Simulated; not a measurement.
# LiBr+ (doublet): from Hartree-Fock to the top rungs at distance Br1–Li2 = 4.597 Å, cc-pVDZ, part 2 of 2

Gaussian basis; cc-pVDZ, core rule «outside noble gas», up to 15 orbitals frozen. Earlier steps stand in the parts before.

## Step 7: CCSDT(Q) on ROHF

Contents of in.yaml:

```yaml
crystal:
  periodic: [false, false, false]
  atoms:
    - {symbol: Br, position_ang: [0.000000, 0.000000, 0.000000]}
    - {symbol: Li, position_ang: [0.000000, 0.000000, 4.597000]}
basis:
  gaussian: {orbitals: cc-pVDZ}
total_charge: 1
magnetization: {spin_polarized: false, initial_magnetization: 1}
correlation: {method: ccsdt_q, electrons: outside_noble_gas}
```

Command:

```console
dft run in.yaml --threads 1 --pin off --events-out ev --progress --plain --max-ram 2393MiB
```

Standard output, shortened:

```text
Functional definition: HF
  name "HF"
  cite "Fock, Z. Phys. 61, 126 (1930) doi:10.1007/BF01340294"
  parent pbe
[...]
727 factors; integrals over basis functions are off by at most 1.1e-7 eV
[...]
mean field -70194.62855217 eV, -2579.6050196643 hartree, gradient 2.4e-6 eV, S^2 0.750000; 9 other end points of the search recorded, 0 dependent functions left out
[...]
determinant -70194.62855217 eV, -2579.6050196643 hartree, with singles and doubles -70197.62701105 eV, -2579.7152109956 hartree
determinant -70194.47122374 eV, -2579.5992379510 hartree, with singles and doubles -70197.47185405 eV, -2579.7095090810 hartree
determinant -70194.62855217 eV, -2579.6050196643 hartree, with singles and doubles -70197.62847037 eV, -2579.7152646247 hartree
determinant -70194.47122374 eV, -2579.5992379510 hartree, with singles and doubles -70197.47294971 eV, -2579.7095493458 hartree
15 core orbitals not correlated: weight in the atoms' cores, before any rotation towards them, 1.000 or more for the frozen orbitals, at most 0.000 for the correlated occupied ones
reference -70194.62855217 eV, -2579.6050196643 hartree; 4, 3 occupied and 22, 23 virtual orbitals, 727 factors
second order -2.56511421 eV of doubles, -0.06487298 eV of singles
cycle   1  -2.93333444 eV  change   -3.0e-1 eV  update   3.2e-2
[...]
cycle  18  -3.03044607 eV  change   -9.9e-9 eV  update   3.2e-7
perturbative correction -0.00380171 eV, -0.0001397104 hartree
Total energy: -70197.66279995 eV, -2579.7165262135 hartree
```

It took 7.5 s on 1 thread of Arm Neoverse V1, shared host.

From the report: correlation -3.0342 eV; T1 0.011; largest double amplitude 0.05.

## Step 8: CCSDT(Q) on UHF

Changes to in.yaml since step 7:

```diff
@@ -8,3 +8,3 @@
 total_charge: 1
-magnetization: {spin_polarized: false, initial_magnetization: 1}
+magnetization: {spin_polarized: true, initial_magnetization: 1}
 correlation: {method: ccsdt_q, electrons: outside_noble_gas}
```

The command is unchanged.

Standard output, shortened:

```text
Functional definition: HF
  name "HF"
  cite "Fock, Z. Phys. 61, 126 (1930) doi:10.1007/BF01340294"
  parent pbe
[...]
727 factors; integrals over basis functions are off by at most 1.1e-7 eV
[...]
mean field -70194.72363684 eV, -2579.6085139612 hartree, gradient 3.0e-6 eV, S^2 0.755761; 9 other end points of the search recorded, 0 dependent functions left out
determinant -70194.72363684 eV, -2579.6085139612 hartree, with singles and doubles -70197.63133460 eV, -2579.7153698831 hartree
determinant -70194.56466762 eV, -2579.6026719502 hartree, with singles and doubles -70197.47584515 eV, -2579.7096557512 hartree
determinant -70194.72363684 eV, -2579.6085139612 hartree, with singles and doubles -70197.63261273 eV, -2579.7154168535 hartree
determinant -70194.56466762 eV, -2579.6026719502 hartree, with singles and doubles -70197.47704004 eV, -2579.7096996626 hartree
15 core orbitals not correlated: weight in the atoms' cores, before any rotation towards them, 1.000 or more for the frozen orbitals, at most 0.000 for the correlated occupied ones
reference -70194.72363684 eV, -2579.6085139612 hartree; 4, 3 occupied and 22, 23 virtual orbitals, 727 factors
second order -2.52155106 eV of doubles, -0.00000000 eV of singles
cycle   1  -2.83261176 eV  change   -3.1e-1 eV  update   3.4e-2
[...]
cycle  18  -2.93754106 eV  change   -2.6e-8 eV  update   3.6e-7
perturbative correction -0.00370194 eV, -0.0001360437 hartree
Total energy: -70197.66487983 eV, -2579.7166026476 hartree
```

Run time: 6.5 s. Hardware: 1 thread of Arm Neoverse V1, shared host.

From the report: ⟨S²⟩ of the determinant 0.756 (pure doublet: 0.75); correlation -2.9412 eV; T1 0.005; largest double amplitude 0.05.

## Step 9: CASSCF and MRCISD+Q, 3 electrons in 3 orbitals

Contents of in.yaml:

```yaml
crystal:
  periodic: [false, false, false]
  atoms:
    - {symbol: Br, position_ang: [0.000000, 0.000000, 0.000000]}
    - {symbol: Li, position_ang: [0.000000, 0.000000, 4.597000]}
basis:
  gaussian: {orbitals: cc-pVDZ}
total_charge: 1
magnetization: {spin_polarized: false, initial_magnetization: 1}
correlation: {method: fic_mrcisd_q, electrons: outside_noble_gas, active_space: {window: {electrons: 3, orbitals: 3}}}
```

The command is unchanged.

Standard output, shortened:

```text
Functional definition: HF
  name "HF"
  cite "Fock, Z. Phys. 61, 126 (1930) doi:10.1007/BF01340294"
  parent pbe
[...]
445 factors; integrals over basis functions are off by at most 5.3e-4 eV
[...]
mean field -70194.62855226 eV, -2579.6050196674 hartree, gradient 4.4e-6 eV, S^2 0.750000; 9 other end points of the search recorded, 0 dependent functions left out
reference -70194.62855226 eV, -2579.6050196674 hartree; 19, 18 occupied and 22, 23 virtual orbitals, 445 factors
state -70194.88456660 eV, -2579.6144280211 hartree
contracted CI cycle   1: correlation 0.00000000 eV, 0.0000000000 hartree, residual 1.27e1 eV
contracted CI cycle   2: correlation -2.63801867 eV, -0.0969453980 hartree, residual 1.36e0 eV
contracted CI cycle   3: correlation -2.67216655 eV, -0.0982003096 hartree, residual 2.28e-1 eV
[...]
state -70194.79084894 eV, -2579.6109839604 hartree
contracted CI cycle   1: correlation 0.00000000 eV, 0.0000000000 hartree, residual 1.28e1 eV
contracted CI cycle   2: correlation -2.69537730 eV, -0.0990532890 hartree, residual 1.73e0 eV
contracted CI cycle   3: correlation -2.75436041 eV, -0.1012208779 hartree, residual 3.50e-1 eV
contracted CI cycle   4: correlation -2.75686706 eV, -0.1013129959 hartree, residual 6.72e-2 eV
contracted CI cycle   5: correlation -2.75696511 eV, -0.1013165992 hartree, residual 1.78e-2 eV
contracted CI cycle   6: correlation -2.75697285 eV, -0.1013168836 hartree, residual 5.34e-3 eV
contracted CI cycle   7: correlation -2.75697363 eV, -0.1013169120 hartree, residual 2.05e-3 eV
contracted CI cycle   8: correlation -2.75697372 eV, -0.1013169156 hartree, residual 7.76e-4 eV
state -70194.79084894 eV, -2579.6109839604 hartree; corrected -70197.67984951 eV, -2579.7171527733 hartree
state -70194.88456660 eV, -2579.6144280211 hartree; corrected -70197.68113107 eV, -2579.7171998697 hartree
Total energy: -70197.68113107 eV, -2579.7171998697 hartree
```

Wall time 3.6 s (1 thread of Arm Neoverse V1, shared host).

From the report: 5 determinants; active occupations 1.99, 1.00, 0.01.

## Step 10: CASSCF and NEVPT2, 3 electrons in 3 orbitals

Changes to in.yaml since step 9:

```diff
@@ -9,2 +9,2 @@
 magnetization: {spin_polarized: false, initial_magnetization: 1}
-correlation: {method: fic_mrcisd_q, electrons: outside_noble_gas, active_space: {window: {electrons: 3, orbitals: 3}}}
+correlation: {method: sc_nevpt2, electrons: outside_noble_gas, active_space: {window: {electrons: 3, orbitals: 3}}}
```

The command is unchanged.

Standard output, shortened:

```text
Functional definition: HF
  name "HF"
  cite "Fock, Z. Phys. 61, 126 (1930) doi:10.1007/BF01340294"
  parent pbe
[...]
445 factors; integrals over basis functions are off by at most 5.3e-4 eV
[...]
mean field -70194.62855226 eV, -2579.6050196674 hartree, gradient 4.4e-6 eV, S^2 0.750000; 9 other end points of the search recorded, 0 dependent functions left out
reference -70194.62855226 eV, -2579.6050196674 hartree; 19, 18 occupied and 22, 23 virtual orbitals, 445 factors
state -70194.88456660 eV, -2579.6144280211 hartree
state -70194.88456660 eV, -2579.6144280211 hartree; corrected -70197.29894974 eV, -2579.7031549646 hartree
state -70194.79161598 eV, -2579.6110121487 hartree
state -70194.79161598 eV, -2579.6110121487 hartree; corrected -70197.28604685 eV, -2579.7026807923 hartree
state -70194.88456660 eV, -2579.6144280211 hartree; corrected -70197.29894974 eV, -2579.7031549646 hartree
state -70194.79084894 eV, -2579.6109839604 hartree
state -70194.79084894 eV, -2579.6109839604 hartree; corrected -70197.27924787 eV, -2579.7024309342 hartree
state -70194.88456660 eV, -2579.6144280211 hartree; corrected -70197.29894974 eV, -2579.7031549646 hartree
Total energy: -70197.29894974 eV, -2579.7031549646 hartree
```

It took 3.2 s on 1 thread of Arm Neoverse V1, shared host.

From the report: 5 determinants; active occupations 1.99, 1.00, 0.01.

## Step 11: Full CI

Changes to in.yaml since step 10:

```diff
@@ -9,2 +9,2 @@
 magnetization: {spin_polarized: false, initial_magnetization: 1}
-correlation: {method: sc_nevpt2, electrons: outside_noble_gas, active_space: {window: {electrons: 3, orbitals: 3}}}
+correlation: {method: fci, electrons: outside_noble_gas}
```

The command is unchanged.

Standard output, shortened:

```text
Functional definition: HF
  name "HF"
  cite "Fock, Z. Phys. 61, 126 (1930) doi:10.1007/BF01340294"
  parent pbe
[...]
727 factors; integrals over basis functions are off by at most 1.1e-7 eV
[...]
mean field -70194.62855217 eV, -2579.6050196643 hartree, gradient 2.4e-6 eV, S^2 0.750000; 9 other end points of the search recorded, 0 dependent functions left out
[...]
determinant -70194.62855217 eV, -2579.6050196643 hartree, with singles and doubles -70197.62676907 eV, -2579.7152021030 hartree
determinant -70194.47122374 eV, -2579.5992379510 hartree, with singles and doubles -70197.47161798 eV, -2579.7095004057 hartree
determinant -70194.62855217 eV, -2579.6050196643 hartree, with singles and doubles -70197.62822859 eV, -2579.7152557393 hartree
determinant -70194.47122374 eV, -2579.5992379510 hartree, with singles and doubles -70197.47271383 eV, -2579.7095406772 hartree
15 core orbitals not correlated: weight in the atoms' cores, before any rotation towards them, 1.000 or more for the frozen orbitals, at most 0.000 for the correlated occupied ones
reference -70194.62855217 eV, -2579.6050196643 hartree; 4, 3 occupied and 22, 23 virtual orbitals, 727 factors
state -70197.66305822 eV, -2579.7165357048 hartree
Total energy: -70197.66305822 eV, -2579.7165357048 hartree
```

It took 1.8 min on 1 thread of Arm Neoverse V1, shared host; peak memory 0.96 GiB.

From the report: 9,717,824 determinants, symmetry B2.

## Step 12: Natural occupations

Natural occupations of the FCI state about the gap (report; correlated orbitals 1 to 10): 1.977, 1.965, 1.965, 0.996, 0.015, 0.015, 0.013, 0.013, 0.013, 0.009. The count of effectively unpaired electrons, Σ n²(2 − n)², is 1.02; a single determinant of this spin has 1.

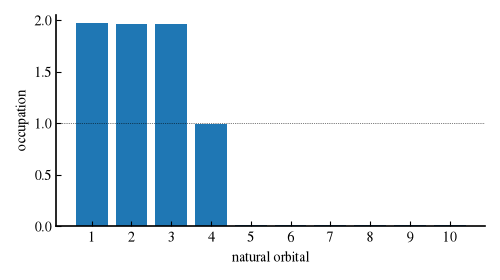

Natural occupations of the FCI state.

## Step 13: The ladder

The yardstick is full CI for this spin, exact in this basis with these frozen cores. Rows without a time come out of other runs: HF, MP2 and CCSD of CCSD(T), CCSDT of CCSDT(Q), CASSCF and MRCISD of the multireference runs. The times of RCCSD(T), UCCSD(T) include forces.

```tsv
method	energy from the lowest RHF (meV)	from FCI (meV)	time
RHF	0.0	+3034.5	
UHF	-95.1	+2939.4	
RMP2	-2630.0	+404.5	
UMP2	-2616.6	+417.9	
CISD	-2913.2	+121.3	1.5 s
RCCSD	-2999.9	+34.6	
UCCSD	-3004.1	+30.4	
RCCSD(T)	-3025.7	+8.8	3.3 s
UCCSD(T)	-3028.1	+6.4	3 s
BCCD(T)	-3025.8	+8.7	2.6 s
RCCSDT	-3030.4	+4.1	
UCCSDT	-3032.6	+1.9	
RCCSDT(Q)	-3034.2	+0.3	7.5 s
UCCSDT(Q)	-3036.3	-1.8	6.5 s
CASSCF pair	-256.0	+2778.5	
NEVPT2 pair	-2670.4	+364.1	3.2 s
MRCISD pair	-2929.1	+105.4	
MRCISD+Q pair	-3052.6	-18.1	3.6 s
FCI	-3034.5	0	1.8 min
```

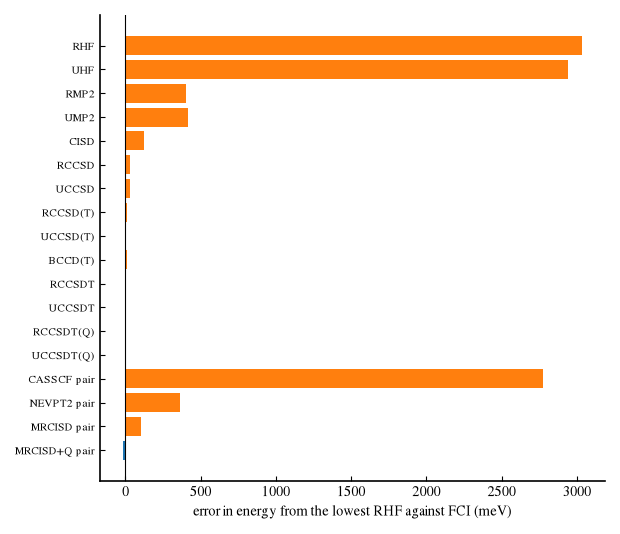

How far each level lands from FCI.

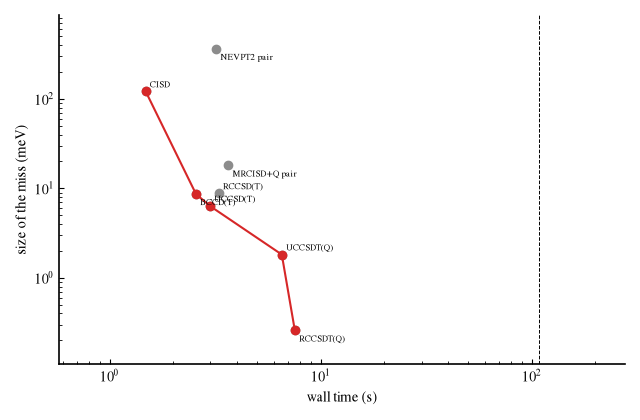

Miss against cost. Red marks the levels that no quicker level drawn beats (of those quicker than the yardstick), and the dashed line is the time of FCI. Times are from a shared host.

## Step 14: Outcome

What follows sums up all 2 parts.

| quantity | value |
| --- | --- |
| FCI below the RHF energy | -3.0345 eV |
| RMP2 from FCI | +404.5 meV |
| UMP2 from FCI | +417.9 meV |
| RCCSD from FCI | +34.6 meV |
| RCCSD(T) from FCI | +8.8 meV |
| UCCSD(T) from FCI | +6.4 meV |
| RCCSDT(Q) from FCI | +0.3 meV |
| UCCSDT(Q) from FCI | -1.8 meV |
| NEVPT2 pair from FCI | +364.1 meV |
| MRCISD+Q pair from FCI | -18.1 meV |
| levels within 1 kcal/mol (43 meV) | RCCSD, UCCSD, RCCSD(T), UCCSD(T), BCCD(T), RCCSDT, UCCSDT, RCCSDT(Q), UCCSDT(Q), MRCISD+Q pair |
| T1 diagnostic | 0.011 |
| effectively unpaired electrons | 1.02 |

RCCSD(T) misses by +8.8 meV, 0.3 % of the correlation energy. MRCISD+Q pair falls below full CI: the +Q correction isn't variational, and the cores differ from full CI's. One determinant dominates. Of the multireference levels listed MRCISD+Q pair comes nearest in total energy (-18.1 meV), which doesn't show that its space is the better one. These misses are within one basis, not against nature; the frozen cores of restricted and unrestricted runs differ, which can shift their rows.

For cost: RCCSDT(Q) gets within 0.3 meV in 7.5 s, where FCI took 1.8 min; the quickest level in the cost chart, CISD, takes 1.5 s and misses by 121.3 meV.
